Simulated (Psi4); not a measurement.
**SiH3Cl (SMILES [SiH3]Cl): a chain of runs**

Wanted: a geometry optimisation (HF/6-31+G*), then the harmonic vibrations of SiH3Cl. The job is set up through an ASE script.

The calculation is run with Psi4 1.11.

**The experiment to reproduce.**

From NIST CCCBDB, for the gas: dipole moment 1.31 D.

The results are compared with them further down.

### Step 1. The system as given

SiH3Cl: 5 atoms, total charge 0, spin state singlet. SMILES: `[SiH3]Cl`. All atoms were displaced at random from a relaxed shape. The run starts from this shape.

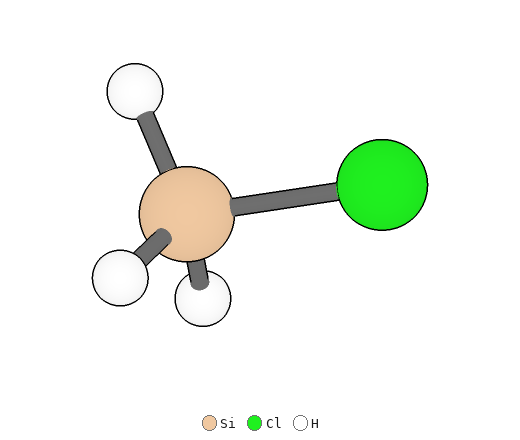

Viewed from a chosen angle; silicon light orange, chlorine green, hydrogen white.

### Step 2. A structure relaxation at HF/6-31+G(d) (density fitting, Cartesian functions) (run 1)

Contents of clh3si_ase.py:

```python
import numpy as np
from ase.calculators.psi4 import Psi4
from ase import Atoms
from ase.optimize import BFGS

a = Atoms(['Si', 'Cl', 'H', 'H', 'H'], positions=[
    [-0.178562, 0.062256, 0.090335],
    [1.845305, -0.605279, 0.328665],
    [-1.012993, -0.450174, 1.128026],
    [-0.507595, -0.566271, -1.243539],
    [-0.147648, 1.517930, -0.049268],
])
calc = Psi4(atoms=a, method='hf', basis='6-31+G*', memory='1600MB', num_threads=1, charge=0, multiplicity=1, label='psi4-calc', reference='rhf')
a.calc = calc

opt = BFGS(a)
done = opt.run(fmax=0.01, steps=40)
print('converged:', done)
for s, p in zip(a.symbols, a.positions):
    print(f'{s:2s} {p[0]:12.6f} {p[1]:12.6f} {p[2]:12.6f}')
```

The run is started by

```bash
$ python clh3si_ase.py
```

psi4-calc.dat, shortened:

```text
[...]
  Running in c1 symmetry.
[...]
  Nuclear repulsion =   86.028966452045452
[...]
  Multiplicity = 1
[...]
  Nalpha       = 17
  Nbeta        = 17
[...]
    Number of basis functions: 52
[...]
   @DF-RHF iter   1:  -750.16344723711484   -4.35892e-01   2.80136e-03 DIIS/ADIIS
[...]
   @DF-RHF iter  10:  -750.18458607440925   -3.41061e-13   1.83845e-09 DIIS
[...]
    Orbital Energies [Eh]
    ---------------------
    Doubly Occupied:
       1A   -104.815600     2A    -68.818793     3A    -10.551215
       4A     -8.020152     5A     -8.017569     6A     -8.017569
       7A     -6.174690     8A     -4.281574     9A     -4.280229
      10A     -4.280228    11A     -1.097552    12A     -0.739798
      13A     -0.535561    14A     -0.535552    15A     -0.529292
      16A     -0.452391    17A     -0.452387
[...]
  @DF-RHF Final Energy:  -750.18458607440925
   => Energetics <=
    Nuclear Repulsion Energy =             86.0289664520454522
    One-Electron Energy =               -1209.2268012843640008
    Two-Electron Energy =                 373.0132487579092526
    Total Energy =                       -750.1845860744092533
[...]
 Multipole Moments:
 ------------------------------------------------------------------------------------
     Multipole            Electronic (a.u.)      Nuclear  (a.u.)        Total (a.u.)
 ------------------------------------------------------------------------------------
 L = 1.  Multiply by 2.5417464519 to convert [e a0] to [Debye]
 Dipole X            :          4.1687626           -4.9285314           -0.7597688
 Dipole Y            :         -1.3131660            1.5524479            0.2392819
 Dipole Z            :          0.7662735           -0.9060659           -0.1397924
 Magnitude           :                                                    0.8087313
[...]
  -Total Gradient:
     Atom            X                  Y                   Z
    ------   -----------------  -----------------  -----------------
       1       -0.000019382896     0.000006059359     0.000013387395
       2       -0.000091265617     0.000034635124    -0.000012405159
       3        0.000035989405    -0.000016952621     0.000024730199
       4        0.000023027017    -0.000045156795    -0.000044956687
       5        0.000051632089     0.000021414933     0.000019244252
[...]
```

On the terminal:

```text
Step     Time          Energy          fmax
BFGS:    0 hh:mm:ss   -20413.419281        2.732311
BFGS:    1 hh:mm:ss   -20413.517902        0.947765
BFGS:    2 hh:mm:ss   -20413.538553        0.402861
BFGS:    3 hh:mm:ss   -20413.544390        0.353562
BFGS:    4 hh:mm:ss   -20413.554013        0.305021
BFGS:    5 hh:mm:ss   -20413.557509        0.241836
BFGS:    6 hh:mm:ss   -20413.559966        0.146087
BFGS:    7 hh:mm:ss   -20413.561101        0.108940
BFGS:    8 hh:mm:ss   -20413.561624        0.054302
BFGS:    9 hh:mm:ss   -20413.561816        0.042975
BFGS:   10 hh:mm:ss   -20413.561974        0.041198
BFGS:   11 hh:mm:ss   -20413.562153        0.052621
BFGS:   12 hh:mm:ss   -20413.562301        0.042619
BFGS:   13 hh:mm:ss   -20413.562354        0.014154
BFGS:   14 hh:mm:ss   -20413.562361        0.005060
converged: True
Si    -0.131001     0.032847     0.026773
Cl     1.812900    -0.579442     0.384210
H     -0.972090    -0.447115     1.128460
H     -0.566309    -0.546088    -1.248832
H     -0.144993     1.498260    -0.036391
```

Run time: 8.4 s. Hardware: 1 thread of Intel Xeon 6975P-C (Granite Rapids), shared host; peak memory 0.21 GiB.

Steps, from the record of the run:

```csv
step,energy from the first frame kept (eV),largest force (eV/Å)
0,0.0000,2.7323
1,-0.0986,0.9478
2,-0.1193,0.4029
3,-0.1251,0.3536
4,-0.1347,0.3050
5,-0.1382,0.2418
6,-0.1407,0.1461
7,-0.1418,0.1089
8,-0.1423,0.0543
9,-0.1425,0.0430
10,-0.1427,0.0412
11,-0.1429,0.0526
12,-0.1430,0.0426
13,-0.1431,0.0142
14,-0.1431,0.0051
```

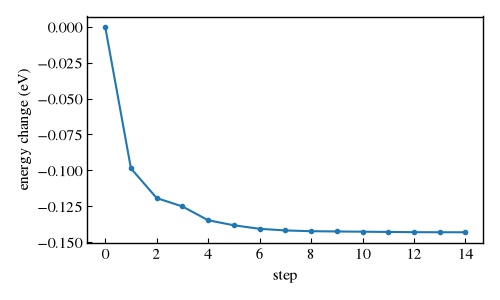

Energy along the run.

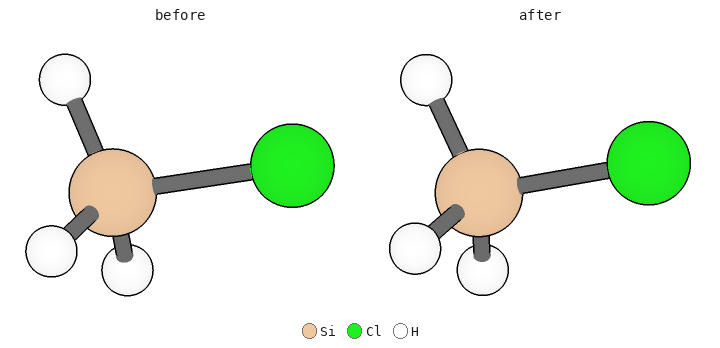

Before and after, at one scale.

After the run. Bond lengths: Si1–Cl2 2.069 Å, Si1–H3 1.467 Å, Si1–H4 1.467 Å, Si1–H5 1.467 Å. Angles: Cl2–Si1–H3 108.2°, Cl2–Si1–H4 108.2°, Cl2–Si1–H5 108.2°, H3–Si1–H4 110.7°, H3–Si1–H5 110.7°, H4–Si1–H5 110.7°.

### Step 3. Vibrational wavenumbers at HF/6-31+G(d) (density fitting, Cartesian functions) (run 2)

Contents of run_ase.py:

```python
import numpy as np
from ase.calculators.psi4 import Psi4
from ase import Atoms
from ase.vibrations import Vibrations

a = Atoms(['Si', 'Cl', 'H', 'H', 'H'], positions=[
    [-0.133762, 0.031569, 0.024163],
    [1.810139, -0.580720, 0.381600],
    [-0.974852, -0.448394, 1.125851],
    [-0.569071, -0.547367, -1.251441],
    [-0.147755, 1.496982, -0.039001],
])
calc = Psi4(atoms=a, method='hf', basis='6-31+G*', memory='1600MB', num_threads=1, charge=0, multiplicity=1, label='clh3si')
a.calc = calc

vib = Vibrations(a, delta=0.01)
vib.run()
vib.summary()
```

The run is started by

```bash
$ python run_ase.py
```

clh3si.dat, shortened:

```text
[...]
  Running in c1 symmetry.
[...]
  Nuclear repulsion =   86.031862958371036
[...]
  Multiplicity = 1
[...]
  Nalpha       = 17
  Nbeta        = 17
[...]
    Number of basis functions: 52
[...]
   @DF-RHF iter   1:  -750.16343730511619   -4.35717e-01   2.80179e-03 DIIS/ADIIS
[...]
   @DF-RHF iter  10:  -750.18458116704016   -4.54747e-13   1.84012e-09 DIIS
[...]
    Orbital Energies [Eh]
    ---------------------
    Doubly Occupied:
       1A   -104.815543     2A    -68.818763     3A    -10.551159
       4A     -8.020097     5A     -8.017514     6A     -8.017513
       7A     -6.174671     8A     -4.281555     9A     -4.280218
      10A     -4.280199    11A     -1.097508    12A     -0.739824
      13A     -0.535998    14A     -0.535201    15A     -0.529237
      16A     -0.452483    17A     -0.452235
[...]
  @DF-RHF Final Energy:  -750.18458116704016
   => Energetics <=
    Nuclear Repulsion Energy =             86.0318629583710361
    One-Electron Energy =               -1209.2334486183535773
    Two-Electron Energy =                 373.0170044929423625
    Total Energy =                       -750.1845811670402782
[...]
 Multipole Moments:
 ------------------------------------------------------------------------------------
     Multipole            Electronic (a.u.)      Nuclear  (a.u.)        Total (a.u.)
 ------------------------------------------------------------------------------------
 L = 1.  Multiply by 2.5417464519 to convert [e a0] to [Debye]
 Dipole X            :          4.1685181           -4.9285328           -0.7600147
 Dipole Y            :         -1.3130082            1.5524477            0.2394395
 Dipole Z            :          0.7518309           -0.8969834           -0.1451525
 Magnitude           :                                                    0.8099524
[...]
  -Total Gradient:
     Atom            X                  Y                   Z
    ------   -----------------  -----------------  -----------------
       1       -0.000001889779     0.000125998776    -0.000631987839
       2       -0.000122472503     0.000086434161     0.000045823449
       3        0.000062687929     0.000213363543     0.000073383068
       4        0.000005989243    -0.000305046208     0.000013043626
       5        0.000055685111    -0.000120750269     0.000499737697
[...]
```

On the terminal:

```text
---------------------
  #    meV     cm^-1
---------------------
  0    0.9i      6.9i
  1    0.6i      5.0i
  2    0.0i      0.1i
  3    0.0i      0.0i
  4    0.0       0.0
  5    2.1      16.9
  6   69.7     562.6
  7   89.0     717.7
  8   89.0     718.0
  9  129.3    1042.7
 10  129.3    1042.8
 11  129.7    1046.4
 12  301.2    2429.7
 13  301.7    2433.3
 14  301.7    2433.7
---------------------
Zero-point energy: 0.771 eV
```

Run time: 17 s. Hardware: 1 thread of Intel Xeon 6975P-C (Granite Rapids), shared host; peak memory 0.25 GiB.

### Step 4. Results

```
                                  quantity          value
run 1, HF/6-31+G*: total energy at the end  -750.18459 Eh
          run 1, HF/6-31+G*: dipole moment         2.06 D
            run 1, HF/6-31+G*: HOMO energy      -12.31 eV
            run 1, HF/6-31+G*: LUMO energy        1.56 eV
          run 1, HF/6-31+G*: HOMO–LUMO gap       13.87 eV
```

**Reading.** The optimisation (run 1, HF/6-31+G*) took 14 steps and changed the energy by -0.143 eV. The measured dipole moment is 1.31 D (NIST CCCBDB); the computed value is 0.75 D (57 %) too high.
